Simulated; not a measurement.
# C2H3ClSi: geometry relaxation

- system: C2H3ClSi
- method: RKS PBE0-D4/def2-TZVP

Figures and captions count atoms from 1; the log counts them from 0 in places.

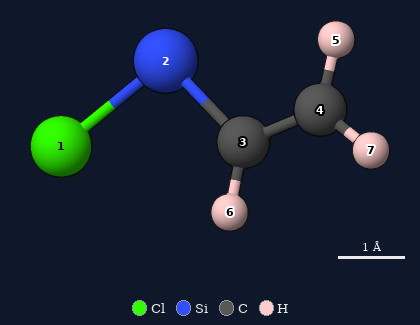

Fig. 1: The input geometry (ball-and-stick view, seen at a tilt; atoms are numbered from 1 in the order of the input). Bond lengths as drawn: Cl–Si 2.12 Å, C–C 1.36 Å, C–H 1.11 Å and C–Si 1.89 Å.

**The input**
```yaml
crystal:
  periodic: [false, false, false]
  atoms:
    - {symbol: Cl, position_ang: [-0.896174, 1.920814, 2.324759]}
    - {symbol: Si, position_ang: [-1.025461, 1.392155, 0.271714]}
    - {symbol: C, position_ang: [0.146858, -0.093719, 0.271388]}
    - {symbol: C, position_ang: [0.333013, -0.712125, -0.920680]}
    - {symbol: H, position_ang: [-0.180843, -0.358657, -1.835938]}
    - {symbol: H, position_ang: [0.676271, -0.472744, 1.165803]}
    - {symbol: H, position_ang: [0.994595, -1.587492, -1.051907]}
basis:
  gaussian: {orbitals: def2-TZVP}
hamiltonian: {xc: pbe0, dispersion: d4}
relax: {f_tol: 0.005, max_steps: 200}
```

Command:
```bash
dft run in.yaml --threads 2 --pin off --events-out ev --progress --plain --max-ram 4352MiB
```

**Log**
```
Functional definition: PBE0
  name "PBE0"
  cite "Adamo & Barone, J. Chem. Phys. 110, 6158 (1999) doi:10.1063/1.478522"
  cite "Perdew, Burke & Ernzerhof, Phys. Rev. Lett. 77, 3865 (1996) doi:10.1103/PhysRevLett.77.3865"
  parent pbe
  parameter a = 0.25
  parameter kappa = 0.804
  parameter beta = 0.06672455060314922
  exchange = (1 - a)*pbe_x(kappa = kappa, mu = beta*pi^2/3) + a*exact_x
  correlation = pbe_c(beta = beta)
1028 factors; their error is unknown
mean field evaluation 1: about -22508.0032 eV, gradient 4.8e1 eV
mean field evaluation 2: about -22498.1571 eV, gradient 7.2e1 eV
mean field evaluation 4: about -22513.7612 eV, gradient 6.1e0 eV
mean field evaluation 8: about -22513.8517 eV, gradient 1.3e-1 eV
mean field evaluation 16: about -22513.9163 eV, gradient 2.5e-4 eV
mean field -22513.91627175 eV, -827.3711625063 hartree, gradient 2.8e-5 eV, S^2 0.000000; 0 other end points of the search recorded, 0 dependent functions left out
the calculation of the forces begins
reference -22513.91629930 eV, -827.3711635187 hartree; 23, 23 occupied and 131, 131 virtual orbitals, 1028 factors
relax step   1: F+E_penalty+E_count = -22514.05838533 eV  Δ(F+E_penalty+E_count) = +0.000e0 eV  max|allowed force component| = 5.156e-1 eV/Å  Δτ_max = 0.0000 Å  (30 SCF iters, accepted)
these checks for a lower state are left out or cut short: starts, cluster_reference, orbital_swaps, neighbouring_geometries, increment
1028 factors; their error is unknown
mean field -22513.95235843 eV, -827.3724886673 hartree, gradient 2.4e-5 eV, S^2 0.000000; 0 other end points of the search recorded, 0 dependent functions left out
the calculation of the forces begins
reference -22513.95238584 eV, -827.3724896746 hartree; 23, 23 occupied and 131, 131 virtual orbitals, 1028 factors
relax step   2: F+E_penalty+E_count = -22514.09554912 eV  Δ(F+E_penalty+E_count) = -3.716e-2 eV  max|allowed force component| = 1.598e-1 eV/Å  Δτ_max = 0.0432 Å  (33 SCF iters, accepted)
these checks for a lower state are left out or cut short: starts, cluster_reference, orbital_swaps, neighbouring_geometries, increment
1028 factors; their error is unknown
mean field evaluation 32: about -22513.9557 eV, gradient 2.4e-5 eV
mean field -22513.95571736 eV, -827.3726121058 hartree, gradient 2.4e-5 eV, S^2 0.000000; 0 other end points of the search recorded, 0 dependent functions left out
the calculation of the forces begins
reference -22513.95574477 eV, -827.3726131131 hartree; 23, 23 occupied and 131, 131 virtual orbitals, 1028 factors
relax step   3: F+E_penalty+E_count = -22514.09886283 eV  Δ(F+E_penalty+E_count) = -3.314e-3 eV  max|allowed force component| = 7.452e-2 eV/Å  Δτ_max = 0.0179 Å  (33 SCF iters, accepted)
these checks for a lower state are left out or cut short: starts, cluster_reference, orbital_swaps, neighbouring_geometries, increment
1028 factors; their error is unknown
mean field -22513.95582514 eV, -827.3726160667 hartree, gradient 2.4e-5 eV, S^2 0.000000; 0 other end points of the search recorded, 0 dependent functions left out
the calculation of the forces begins
reference -22513.95585254 eV, -827.3726170735 hartree; 23, 23 occupied and 131, 131 virtual orbitals, 1028 factors
relax step   4: F+E_penalty+E_count = -22514.09913511 eV  Δ(F+E_penalty+E_count) = -2.723e-4 eV  max|allowed force component| = 4.259e-2 eV/Å  Δτ_max = 0.0076 Å  (33 SCF iters, accepted)
these checks for a lower state are left out or cut short: starts, cluster_reference, orbital_swaps, neighbouring_geometries, increment
1028 factors; their error is unknown
mean field -22513.95591014 eV, -827.3726191902 hartree, gradient 2.4e-5 eV, S^2 0.000000; 0 other end points of the search recorded, 0 dependent functions left out
the calculation of the forces begins
reference -22513.95593754 eV, -827.3726201970 hartree; 23, 23 occupied and 131, 131 virtual orbitals, 1028 factors
relax step   5: F+E_penalty+E_count = -22514.09926321 eV  Δ(F+E_penalty+E_count) = -1.281e-4 eV  max|allowed force component| = 1.775e-2 eV/Å  Δτ_max = 0.0054 Å  (33 SCF iters, accepted)
these checks for a lower state are left out or cut short: starts, cluster_reference, orbital_swaps, neighbouring_geometries, increment
1028 factors; their error is unknown
mean field -22513.95603195 eV, -827.3726236666 hartree, gradient 2.4e-5 eV, S^2 0.000000; 0 other end points of the search recorded, 0 dependent functions left out
the calculation of the forces begins
reference -22513.95605935 eV, -827.3726246736 hartree; 23, 23 occupied and 131, 131 virtual orbitals, 1028 factors
relax step   6: F+E_penalty+E_count = -22514.09934396 eV  Δ(F+E_penalty+E_count) = -8.075e-5 eV  max|allowed force component| = 9.969e-3 eV/Å  Δτ_max = 0.0032 Å  (34 SCF iters, accepted)
these checks for a lower state are left out or cut short: starts, cluster_reference, orbital_swaps, neighbouring_geometries, increment
1028 factors; their error is unknown
mean field -22513.95609073 eV, -827.3726258269 hartree, gradient 2.4e-5 eV, S^2 0.000000; 0 other end points of the search recorded, 0 dependent functions left out
the calculation of the forces begins
reference -22513.95611814 eV, -827.3726268342 hartree; 23, 23 occupied and 131, 131 virtual orbitals, 1028 factors
relax step   7: F+E_penalty+E_count = -22514.09938691 eV  Δ(F+E_penalty+E_count) = -4.295e-5 eV  max|allowed force component| = 8.620e-3 eV/Å  Δτ_max = 0.0032 Å  (33 SCF iters, accepted)
these checks for a lower state are left out or cut short: starts, cluster_reference, orbital_swaps, neighbouring_geometries, increment
1028 factors; their error is unknown
mean field evaluation 64: about -22513.9560 eV, gradient 3.4e-1 eV
mean field -22513.95612655 eV, -827.3726271432 hartree, gradient 2.4e-5 eV, S^2 0.000000; 0 other end points of the search recorded, 0 dependent functions left out
the calculation of the forces begins
reference -22513.95615397 eV, -827.3726281509 hartree; 23, 23 occupied and 131, 131 virtual orbitals, 1028 factors
relax step   8: F+E_penalty+E_count = -22514.09941817 eV  Δ(F+E_penalty+E_count) = -3.126e-5 eV  max|allowed force component| = 3.352e-3 eV/Å  Δτ_max = 0.0042 Å  (32 SCF iters, accepted)
```

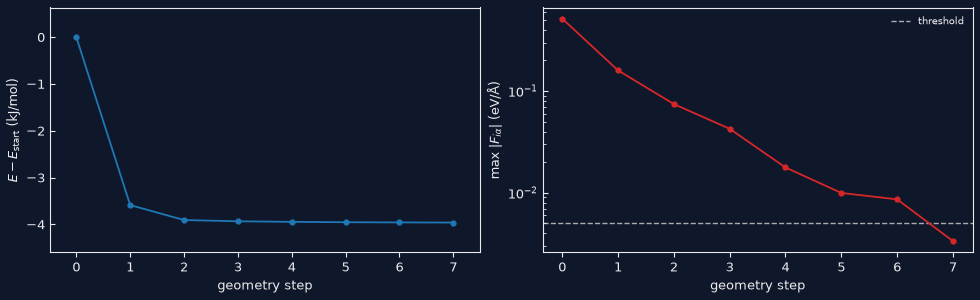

Fig. 2: Progress of the relaxation, step by step (the first geometry is step 0 here and step 1 in the log).

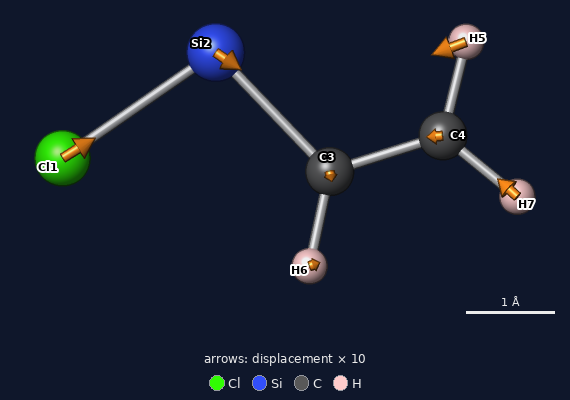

Fig. 3: The starting structure with the displacements as orange arrows, magnified 10 times (ball-and-stick view, seen on its broad side). The two geometries are laid on each other by the best rigid fit. The atom that moves furthest after the best rigid fit is Cl1 (0.045 Å). Largest moves by element: Cl 0.045 Å, H 0.043 Å, Si 0.037 Å, C 0.020 Å. Among the contacts that change: Cl1–Si2 2.124 → 2.092 Å, Si2–C3 1.893 → 1.868 Å, C3–H6 1.106 → 1.088 Å, C3–C4 1.356 → 1.338 Å. The energy falls by 3.96 kJ/mol in 7 geometry steps. The largest force component goes from 0.52 to 0.0034 eV/Å. (Atoms are counted from 1 in the order of the input.)

```
1028 factors; their error is unknown
mean field -22513.95612655 eV, -827.3726271432 hartree, gradient 2.4e-5 eV, S^2 0.000000; 1 other end points of the search recorded, 0 dependent functions left out
the calculation of the forces begins
reference -22513.95615397 eV, -827.3726281509 hartree; 23, 23 occupied and 131, 131 virtual orbitals, 1028 factors
Total energy: -22514.09944559 eV, -827.3778940207 hartree
Atom 0 at    -0.899752     1.906192     2.282018 Å, force     0.000171    -0.001699    -0.001340 eV/Å
Atom 1 at    -1.002538     1.364282     0.263871 Å, force    -0.001493     0.002489    -0.001889 eV/Å
Atom 2 at     0.156322    -0.100187     0.277460 Å, force     0.001596     0.000245     0.002246 eV/Å
Atom 3 at     0.327641    -0.700369    -0.905749 Å, force    -0.002986    -0.002122     0.003352 eV/Å
Atom 4 at    -0.185923    -0.340598    -1.796695 Å, force    -0.000100     0.001705    -0.001772 eV/Å
Atom 5 at     0.679447    -0.477640     1.153536 Å, force     0.001714    -0.000893     0.000513 eV/Å
Atom 6 at     0.973061    -1.563448    -1.049302 Å, force     0.001098     0.000274    -0.001109 eV/Å
Dipole moment:     0.206976    -0.358302    -0.289535 e Å
```

**Trajectory as extended XYZ (Å, eV, eV/Å), 8 frames, from step=1 to step=8**
```
7
Properties=species:S:1:pos:R:3:forces:R:3 step=1 energy=-22514.05839
Cl   -0.8962    1.9208    2.3248   -0.0165  -0.1329  -0.4515
Si   -1.0255    1.3922    0.2717    0.2962  -0.2449   0.3828
C     0.1469   -0.0937    0.2714    0.1833  -0.3465  -0.3744
C     0.3330   -0.7121   -0.9207   -0.0931   0.2247   0.3289
H    -0.1808   -0.3587   -1.8359    0.2711  -0.1768   0.5156
H     0.6763   -0.4727    1.1658   -0.2816   0.1975  -0.4881
H     0.9946   -1.5875   -1.0519   -0.3593   0.4789   0.0868
7
Properties=species:S:1:pos:R:3:forces:R:3 step=2 energy=-22514.09555
Cl   -0.8846    1.8942    2.2927   -0.0357   0.0045  -0.1157
Si   -1.0171    1.3784    0.2611    0.1592  -0.1448   0.1598
C     0.1490   -0.0940    0.2731    0.0018  -0.0305  -0.0831
C     0.3293   -0.7027   -0.9080   -0.0184   0.0249   0.0248
H    -0.1812   -0.3494   -1.8089    0.0743  -0.0499   0.1312
H     0.6721   -0.4698    1.1562   -0.0882   0.0720  -0.1301
H     0.9808   -1.5685   -1.0410   -0.0930   0.1239   0.0131
7
Properties=species:S:1:pos:R:3:forces:R:3 step=3 energy=-22514.09886
Cl   -0.8954    1.9062    2.2891    0.0130  -0.0160   0.0041
Si   -1.0059    1.3687    0.2711   -0.0087  -0.0074  -0.0561
C     0.1515   -0.0989    0.2714   -0.0136   0.0409   0.0745
C     0.3274   -0.7033   -0.9078    0.0072   0.0168  -0.0239
H    -0.1799   -0.3478   -1.8029   -0.0246   0.0087  -0.0218
H     0.6738   -0.4729    1.1485    0.0188  -0.0208   0.0264
H     0.9769   -1.5636   -1.0442    0.0080  -0.0221  -0.0033
7
Properties=species:S:1:pos:R:3:forces:R:3 step=4 energy=-22514.09914
Cl   -0.8926    1.9003    2.2851   -0.0039   0.0065   0.0108
Si   -1.0063    1.3680    0.2659    0.0044  -0.0090  -0.0181
C     0.1528   -0.0970    0.2736    0.0042   0.0143   0.0231
C     0.3308   -0.6988   -0.9073   -0.0426  -0.0340  -0.0006
H    -0.1840   -0.3473   -1.8005    0.0113   0.0191  -0.0096
H     0.6726   -0.4733    1.1520    0.0107  -0.0003   0.0024
H     0.9750   -1.5636   -1.0436    0.0160   0.0035  -0.0081
7
Properties=species:S:1:pos:R:3:forces:R:3 step=5 energy=-22514.09926
Cl   -0.8922    1.8993    2.2838   -0.0090   0.0121   0.0052
Si   -1.0064    1.3674    0.2639    0.0109  -0.0110   0.0032
C     0.1525   -0.0975    0.2750    0.0004  -0.0085   0.0017
C     0.3264   -0.7016   -0.9058    0.0178   0.0123  -0.0081
H    -0.1825   -0.3439   -1.8004   -0.0053  -0.0059   0.0087
H     0.6749   -0.4724    1.1531   -0.0051   0.0016  -0.0085
H     0.9755   -1.5630   -1.0444   -0.0096  -0.0006  -0.0023
7
Properties=species:S:1:pos:R:3:forces:R:3 step=6 energy=-22514.09934
Cl   -0.8942    1.9017    2.2842   -0.0039   0.0046   0.0027
Si   -1.0054    1.3668    0.2649    0.0030  -0.0041  -0.0059
C     0.1532   -0.0982    0.2750    0.0025  -0.0009   0.0100
C     0.3275   -0.7010   -0.9063    0.0019   0.0023  -0.0025
H    -0.1832   -0.3441   -1.7999   -0.0036   0.0015   0.0003
H     0.6754   -0.4737    1.1526    0.0013  -0.0021  -0.0015
H     0.9750   -1.5633   -1.0454   -0.0013  -0.0012  -0.0031
7
Properties=species:S:1:pos:R:3:forces:R:3 step=7 energy=-22514.09939
Cl   -0.8966    1.9039    2.2835   -0.0014   0.0006   0.0003
Si   -1.0042    1.3657    0.2648   -0.0006   0.0003  -0.0060
C     0.1545   -0.0990    0.2759    0.0032   0.0004   0.0086
C     0.3278   -0.7006   -0.9062   -0.0034  -0.0016   0.0015
H    -0.1843   -0.3429   -1.7987   -0.0018   0.0032  -0.0021
H     0.6769   -0.4754    1.1529    0.0028  -0.0025   0.0004
H     0.9742   -1.5634   -1.0470    0.0012  -0.0006  -0.0026
7
Properties=species:S:1:pos:R:3:forces:R:3 step=8 energy=-22514.09942
Cl   -0.8998    1.9062    2.2820    0.0002  -0.0017  -0.0013
Si   -1.0025    1.3643    0.2639   -0.0015   0.0025  -0.0019
C     0.1563   -0.1002    0.2775    0.0016   0.0002   0.0022
C     0.3276   -0.7004   -0.9057   -0.0030  -0.0021   0.0034
H    -0.1859   -0.3406   -1.7967   -0.0001   0.0017  -0.0018
H     0.6794   -0.4776    1.1535    0.0017  -0.0009   0.0005
H     0.9731   -1.5634   -1.0493    0.0011   0.0003  -0.0011
```

**Results in brief**

- outcome: converged
- total energy: −22514.0994 eV
- mean-field energy: −22513.9562 eV
- dispersion energy: −0.1433 eV
- SCF solution under orbital rotations: stable
- largest force (length of the vector) at the end: 0.005 eV/Å
- dipole moment: 2.43 D
- hardware: 2 threads of AMD EPYC, 23 GiB of memory available, shared host
- wall time: 24 s (CPU time 45 s)
- peak memory: 0.35 GiB
